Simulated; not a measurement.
# Cl_N (0) in a 54-atom cell of GaN (F-43m), part 2 of 2

Wanted: the geometry of Cl_N at charge 0 in GaN (F-43m), and the states that it brings. We take a cell of 54 host atoms with 1 N taken out and 1 Cl put in.

Plane-wave PAW DFT, r2SCAN and PBEsol; relaxation and single points of a defect supercell.

So far: Starting point; Relaxation, r2SCAN.

**2. Relaxation, r2SCAN (continued)**

Level of this step: plane-wave PAW DFT, r2SCAN; relaxation of all atoms of a defect supercell; PAW set soft_1.

The steps of the relaxation:

```
step  energy less that of the first step (eV)  largest force component (eV/Å)
   1                                   0.0000                          7.1598
   2                                  -5.8063                          3.0644
   3                                  -7.4937                          1.9833
   4                                  -8.3750                          0.5347
   5                                  -8.4337                          0.5496
   6                                  -8.4984                          0.2450
   7                                  -8.5350                          0.1634
   8                                  -8.5729                          0.4338
   9                                  -8.4861                          1.0170
  10                                  -8.6463                          0.3825
  11                                  -8.6306                          0.5016
  12                                  -8.7270                          0.1040
  13                                  -8.7307                          0.0545
  14                                  -8.7313                          0.0224
  15                                  -8.7314                          0.0160
```

Relaxation steps 9, 11 were tried and not accepted.

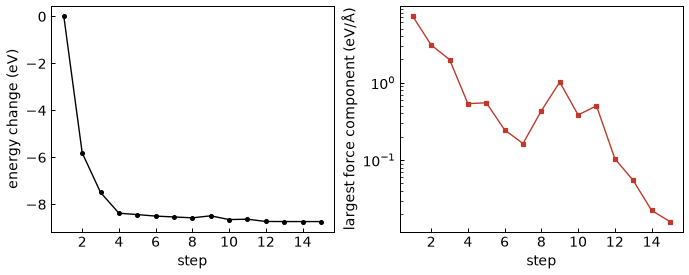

Energy and largest force along the relaxation.

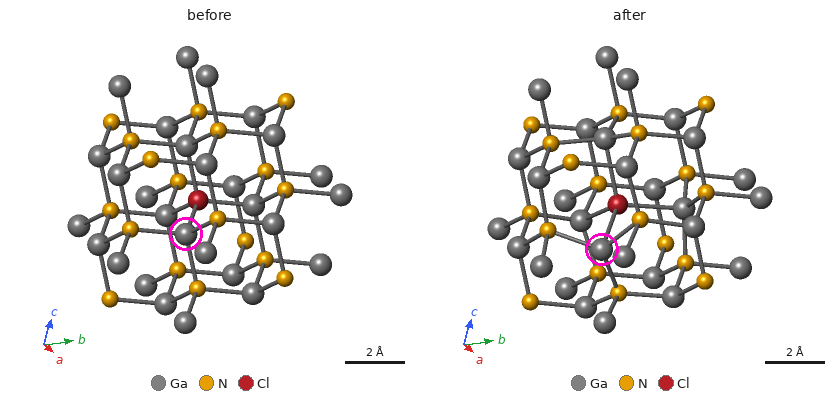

Before and after: the atoms that start within 5 Å of the centre. Ga45, which moves most, is ringed if it is among them.

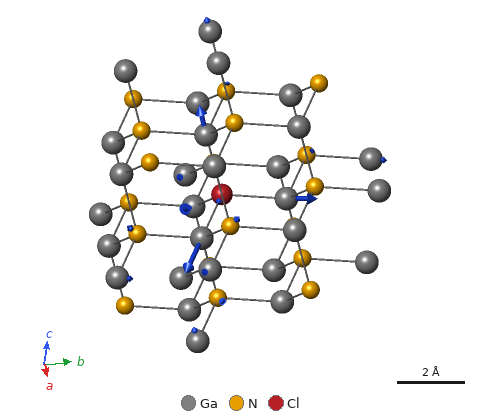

Displacements in the relaxation from the typed sites near the centre, exaggerated, the mean shift taken out; the longest in the cell stands for 0.71 Å.

The atoms that moved most (Å, from the sites as typed, ahead of the random displacement, the mean shift of all atoms taken out):

```
atom      dx      dy      dz  length
Ga45  -0.408   0.407   0.408   0.706
Ga33   0.218  -0.218   0.183   0.359
Ga29   0.218   0.183  -0.218   0.359
Ga27  -0.183  -0.217  -0.217   0.357
 N40  -0.013   0.012  -0.111   0.113
 N44  -0.013  -0.111   0.012   0.113
 N46   0.110   0.013   0.013   0.112
 Ga3   0.060  -0.060   0.064   0.106
```

The largest force component ends at 0.0160 eV/Å, within the tolerance of 0.02 eV/Å. The energy fell by 8.73 eV, counted from the randomly displaced start.

Neighbours of Cl28 at the end:

```
atom  distance (Å)
Ga27         2.332
Ga29         2.333
Ga33         2.333
Ga45         2.576
 N40         3.139
 N44         3.139
 N46         3.139
 N34         3.195
 N30         3.195
 N32         3.196
 N24         3.196
 N26         3.197
 N22         3.197
```

**3. Single point**

This run also reports how far each state near the gap is spread.

q0.point/input.yaml reads:

```yaml
crystal:
  checkpoint: "../q0.relax.run"
  host: checkpoint
basis:
  ecutwfc: 500
  xc_grid: 2
hamiltonian:
  xc: r2scan
  pseudopotentials: { kind: paw, paw: { folder: soft_1 } }
kpoints:
  mp_grid: { grid: [2, 2, 2], shift: [0.5, 0.5, 0.5] }
scf:
  occupations: { method: fixed }
  max_iter: 100
output:
  forces: true
  eigenvalues: true
  charged_corrections:
    epsilon: 6.0
    static_epsilon: 10.56
    defect_position: [0.416667, 0.416667, 0.416667]
  eigenstates: { localisation: true }
  populations: true
  band_densities: [{ bands: [v1, v1] }, { bands: [c1, c1] }]
  write_density: true
  write_potential: true
  volumetric_format: npy
checkpoint:
  read: "../q0.relax.run"
  write: "../q0.point.run"
  compress: false
  write_wavefunctions: false
  write_every: 100000
```

The run is started by

```bash
> dft run input.yaml --threads 4 --pin off --max-ram 15073MiB --backend cpu --events-out ev --progress --plain --runs-dir out
```

Numbers of over 12 decimals in the logs are rounded to 6 here.

Output:

```text
[...]
crystal.checkpoint: the structure is that of <dir>, a `relax` run, at its step 15: its result, under r2scan at a charge of 0 e; 54 atoms read, 0 with a starting moment; crystal.structure_sha256 for this input is
[...]
Crystal: 54 atoms, lattice volume = 614.353 Å³
Basis set: ecut = 500 eV, 15593 PW (Γ), exchange–correlation on 144×144×144 points (8 copies of the dense FFT grid, shifted against one another)
Bands: 298, of which v1, the nominal top of the filled ones, is band 244 counted from 1 (243 counted from 0)
Symmetry: 1 space group operations
[...]
k-points: 4 of 8 (time reversal used)
[...]
Stability of the state it starts from, as read at its close in the unpolarized treatment: not read negative (Ritz values of 1 − χ₀K, real part plus size of imaginary part, from 1.1 to 2.5, by its mixing steps under no symmetry)
[...]
SCF iter   1: F=—  HF=-113455.485945 eV  |F-HF|=—  |Δ(HF+E_count)|=         —  Δρ=1.32e-6  dr2=1.28e-8  dr2_τ=6.54e-10  ethr=8.30e-12  ⟨swp⟩=3.0  Hψ=2935  notcnv=0
[...]
SCF iter   2: F=-113455.485945 eV  HF=-113455.485945 eV  |F-HF|=1.11e-9  |Δ(HF+E_count)|=   3.11e-9  Δρ=7.93e-7  dr2=5.40e-9  dr2_τ=7.58e-11  ethr=2.62e-12  ⟨swp⟩=7.0  Hψ=6292  notcnv=0
SCF 1 converged in 2 iterations: F = -113455.485945 eV  dr2 = 5.40e-9
[...]
SCF converged after 2 iterations
Free energy (F): -113455.485945 eV
[...]
Internal energy: -113455.485945 eV  (E = F + TS)
E sigma→0 (E₀):  -113455.485945 eV
Fermi energy:    12.591203 eV
[...]
--- Forces (eV/Å), atoms counted from 1 ---
  atom   1  Ga    -0.00125281    -0.00226516    -0.00193481
  atom   2  N      0.00394553     0.00206558     0.00398922
  [... 19 atoms left out ...]
  atom  22  N      0.00270784    -0.00050058     0.00432322
  [... 1 atom left out ...]
  atom  24  N     -0.00106235    -0.00197578     0.00203021
  [... 2 atoms left out ...]
  atom  27  Ga    -0.00344970    -0.00018112     0.00032982
  atom  28  Cl    -0.00669569     0.00463000     0.00450779
  atom  29  Ga    -0.00009945     0.00418402    -0.00035390
  atom  30  N     -0.00171664    -0.00076993    -0.00072232
  [... 1 atom left out ...]
  atom  32  N     -0.00165822     0.00073815    -0.00064995
  atom  33  Ga     0.00015938     0.00035957     0.00397271
  atom  34  N     -0.00051926     0.00044904    -0.00073226
  [... 10 atoms left out ...]
  atom  45  Ga    -0.01597934     0.01541502     0.01403782
  [... 9 atoms left out ...]
  max |Σ_I F_I| component: 1.25e-3 eV/Å
--- Band table (eV) ---
[...]
[... further k-points left out ...]
--- Löwdin populations: 54 sites ---
  site symbol       q [e]
     0     Ga     12.1684
     1      N      5.8163
  [... 19 atoms left out ...]
    21      N      5.8115
  [... 1 atom left out ...]
    23      N      5.8113
  [... 2 atoms left out ...]
    26     Ga     12.2017
    27     Cl      6.9356
    28     Ga     12.2012
    29      N      5.8110
  [... 1 atom left out ...]
    31      N      5.8113
    32     Ga     12.2011
    33      N      5.8110
  [... 10 atoms left out ...]
    44     Ga     12.4480
  [... 9 atoms left out ...]
  spilling = 0.001831 (of n_electrons = 488.000000)
--- Band densities, each state counted as filled ---
  window                                       electrons  max residual (eV)  cut levels
  bands: [v1, v1]                               2.000000             3.0e-9           0
  bands: [c1, c1]                               2.000000             3.4e-5           0
```

The job ended after 61 s (4 threads of Intel Xeon Platinum 8259CL at 2.50GHz (Skylake/Cascade Lake), shared host; peak memory 4.3 GiB).

From eigenstates.tsv, first k-point; energies on the run's zero. The participation number counts the atoms that a state is spread over, of 54; bands count from 0.

```
spin  band  energy (eV)  occupation  participation  largest share on  share
both   238        8.954        2.00           25.4               N40   0.09
both   239        9.083        2.00           31.5               N46   0.08
both   240        9.106        2.00           27.1               N40   0.08
both   241        9.505        2.00           33.9               N42   0.04
both   242        9.534        2.00           31.6               N48   0.04
both   243       12.138        2.00           28.7              Ga45   0.11
both   244       12.897        0.00           31.2              Ga45   0.12
both   245       13.928        0.00           38.1              Ga27   0.07
both   246       14.101        0.00           36.7              Ga29   0.07
both   247       14.156        0.00           45.8              Ga27   0.05
both   248       14.431        0.00           39.4              Cl28   0.06
```

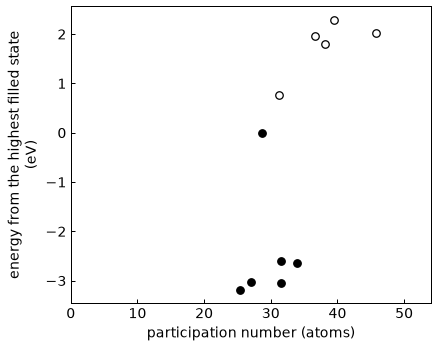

States next to the filling edge at the first k-point: energy against spread. Filled marks are occupied, open marks empty.

Under r2SCAN at the first k-point of a 2×2×2 shifted mesh, the highest filled state is spread over 29 of 54 atoms, and the lowest empty one, 0.76 eV above it, is spread over 31 of 54 atoms.

Löwdin populations of the atoms near the centre, and their excess over far atoms of the same element, which can also hold differences between inequivalent host sites (the log counts sites from 0):

```
atom  distance from the centre (Å)  electrons  excess
Cl28                          0.08      6.936       -
Ga29                          2.30     12.201   0.018
Ga27                          2.30     12.202   0.018
Ga33                          2.30     12.201   0.018
Ga45                          2.66     12.448   0.265
 N30                          3.19      5.811   0.000
 N24                          3.19      5.811   0.000
 N34                          3.19      5.811   0.000
```

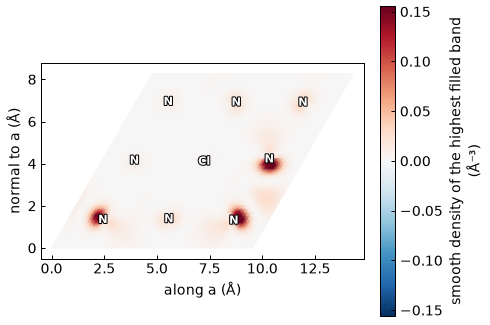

Smooth density of the highest filled band in the ac plane at fractional y = 0.417, through the centre, with atoms of N and Cl within 0.45 Å of it.

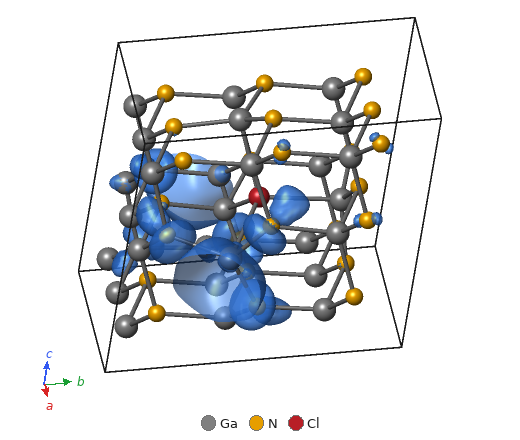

Surfaces of smooth density of the highest filled band = ±0.02 Å⁻³, which hold about 50 % of the integral of its size. The two colours are the two signs.

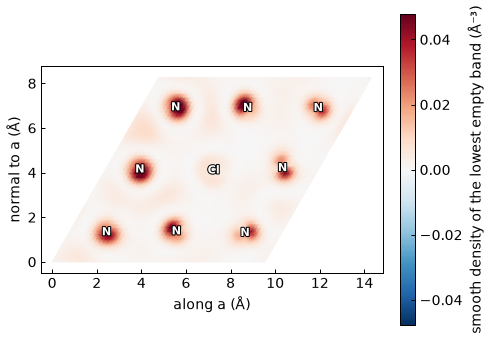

Smooth density of the lowest empty band in the ac plane at fractional y = 0.417, through the centre, with atoms of N and Cl within 0.45 Å of it.

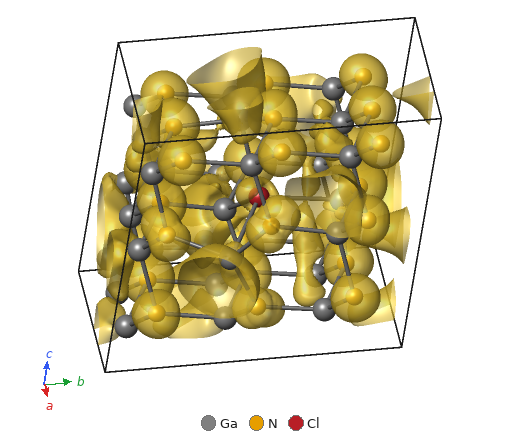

Surfaces of smooth density of the lowest empty band = ±0.0056 Å⁻³, which hold about 50 % of the integral of its size. The two colours are the two signs.

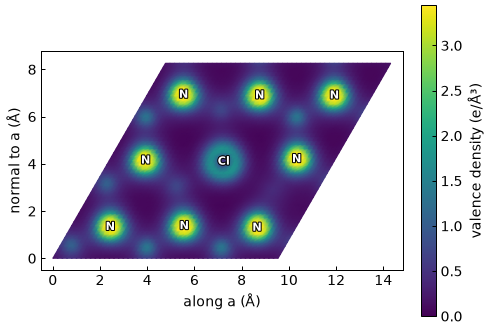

Valence density in the ac plane at fractional y = 0.417, through the centre, with atoms of N and Cl within 0.45 Å of it. It is the smooth field of the valence electrons, not physical close to the nuclei.

**4. Single point, PBEsol**

PBEsol on the same structure is run to see how far the result rests on the functional, though not on the errors that semilocal functionals share.

q0.pbesol/input.yaml reads:

```yaml
crystal:
  checkpoint: "../q0.relax.run"
  host: checkpoint
basis:
  ecutwfc: 420
  xc_grid: 2
hamiltonian:
  xc: pbesol
  pseudopotentials: { kind: paw, paw: { folder: soft_1 }, xc_functional: pbe }
kpoints:
  mp_grid: { grid: [2, 2, 2], shift: [0.5, 0.5, 0.5] }
scf:
  occupations: { method: fermi_dirac, width: 0.01 }
  max_iter: 100
output:
  forces: true
  eigenvalues: true
  charged_corrections:
    epsilon: 6.0
    static_epsilon: 10.56
    defect_position: [0.416667, 0.416667, 0.416667]
checkpoint:
  write: "../q0.pbesol.run"
  compress: false
  write_wavefunctions: false
  write_every: 100000
```

Output:

```text
[...]
Crystal: 54 atoms, lattice volume = 614.353 Å³
Basis set: ecut = 420 eV, 12039 PW (Γ), exchange–correlation on 128×128×128 points (8 copies of the dense FFT grid, shifted against one another)
Bands: 298, of which v1, the nominal top of the filled ones, is band 244 counted from 1 (243 counted from 0)
Symmetry: 1 space group operations
[...]
k-points: 4 of 8 (time reversal used)
[...]
SCF iter   1: F=—  HF=-112014.645825 eV  |F-HF|=—  |Δ(HF+E_count)|=         —  Δρ=1.08e-1  dr2=7.42e1  ethr=3.10e-3  ⟨swp⟩=6.0  Hψ=3896  notcnv=0  defer=22
[...]
SCF iter   5: F=—  HF=-111994.016773 eV  |F-HF|=—  |Δ(HF+E_count)|=   4.53e-3  Δρ=2.98e-3  dr2=2.91e-2  ethr=1.90e-5  ⟨swp⟩=3.8  Hψ=2098  notcnv=0  defer=133
[...]
E sigma→0 (E₀):  -111994.011669 eV
Entropy (-TS):   -0.000002 eV (-0.000 meV/atom)
Fermi energy:    12.510274 eV
[...]
--- Forces (eV/Å), atoms counted from 1 ---
  atom   1  Ga    -0.02251364    -0.03424749    -0.03390207
  atom   2  N      0.18946884    -0.02356938    -0.02175135
  [... 19 atoms left out ...]
  atom  22  N      0.00096657     0.05807422     0.01240416
  [... 1 atom left out ...]
  atom  24  N     -0.05967729    -0.00034114     0.01169924
  [... 2 atoms left out ...]
  atom  27  Ga    -0.00389540    -0.00944060    -0.00895988
  atom  28  Cl    -0.05244411     0.05060770     0.05053661
  atom  29  Ga     0.00966824     0.00783017    -0.01157514
  atom  30  N     -0.01081558     0.00106958     0.05674228
  [... 1 atom left out ...]
  atom  32  N     -0.06020061     0.01042996     0.00094803
  atom  33  Ga     0.00989336    -0.01084783     0.00760600
  atom  34  N     -0.00967686     0.05776406     0.00113690
  [... 10 atoms left out ...]
  atom  45  Ga     0.18795089    -0.19096314    -0.19219714
  [... 9 atoms left out ...]
  max |Σ_I F_I| component: 1.26e-5 eV/Å
--- Band table (eV) ---
[...]
[... further k-points left out ...]
[key lines of the parts left out:]
SCF converged after 12 iterations
Free energy (F): -111994.011670 eV
```

The job ended after 60 s (4 threads; peak memory 3.4 GiB; 3.6 min of CPU time).

Under PBEsol at a 2×2×2 shifted mesh the largest force component on this structure is 0.19 eV/Å, so it isn't at rest in these settings. Filled and empty levels lie 0.22 eV apart, against 0.31 eV under r2SCAN at the same k-points.

From the caveats of place-levels on the r2SCAN run of this state at a 2×2×2 shifted mesh, each cut to its opening words:

- charge 0: a band-filling correction moves a carrier to the host's band edge, which changes its energy by -0.461 eV

**5. Summary of results**

| Property | Result |
| --- | --- |
| charge | 0 |
| total moment | none, the run has no spin polarisation |
| energy gained in the first finished relaxation of this state as set up | 8.73 eV, from the randomly displaced start |
| largest displacement from the ideal sites (r2SCAN) | 0.71 Å |
| neighbours of Cl28 (r2SCAN) | Ga 2.33, Ga 2.33, Ga 2.33, Ga 2.58, N 3.14, N 3.14, N 3.14, N 3.20, N 3.20, N 3.20, N 3.20, N 3.20, N 3.20 Å |
| move of Cl28 off its site | 0.08 Å |
| highest filled state at the first k-point | spread over 29 of 54 atoms |
| lowest empty state at the first k-point | 0.76 eV above it, spread over 31 of 54 atoms |

What this shows: At charge 0 the cell relaxes by 8.73 eV from its start (a figure that depends in part on that start) in its first finished relaxation; after the last one (r2SCAN) atoms stand up to 0.71 Å from the ideal sites; at the first k-point the highest filled state is spread over 29 of 54 atoms and the lowest empty one lies 0.76 eV above it. place-levels (r2SCAN) holds charge 0 at 0 μB (lowest) and 2 μB (0.41 eV over the lowest), and puts (+1/0) at 3.03 eV (with band filling) (no change of the lowest state) and (0/−1) at 2.70 eV (with band filling) (no change of the lowest state) above the valence top, with a gap of 2.17 eV. The energy fell by 8.731 eV from the randomly displaced start; against the sites as typed, Ga45 ends farthest off, by 0.71 Å, once the mean shift is taken out. Under r2SCAN at a 2×2×2 shifted mesh, the place-levels run that reads this state adds a band-filling term of -0.46 eV, which it does where it finds carriers beyond a band edge of the host. Under PBEsol at a 2×2×2 shifted mesh, the place-levels run that reads this state adds a band-filling term of -0.73 eV, which it does where it finds carriers beyond a band edge of the host. Keep in mind: r2SCAN makes the gap too small and tends to spread out bound carriers.

[Logs are printed without paths, hosts, clocks, repeated set-up lines and the standing remarks that a program may print on its own settings, such as how far it seeks lower states.]

[Hosts, paths, dates, database ids (printed as entryN), source tags and the programs' standing remarks are cut or masked in the printed files.]

[A defect's name tells the site on which it was built; relaxed atoms can leave that site.]

[For some hosts the program warned that the k-mesh of the response run may be too coarse for force constants and the static dielectric constant; such warnings are not shown here.]
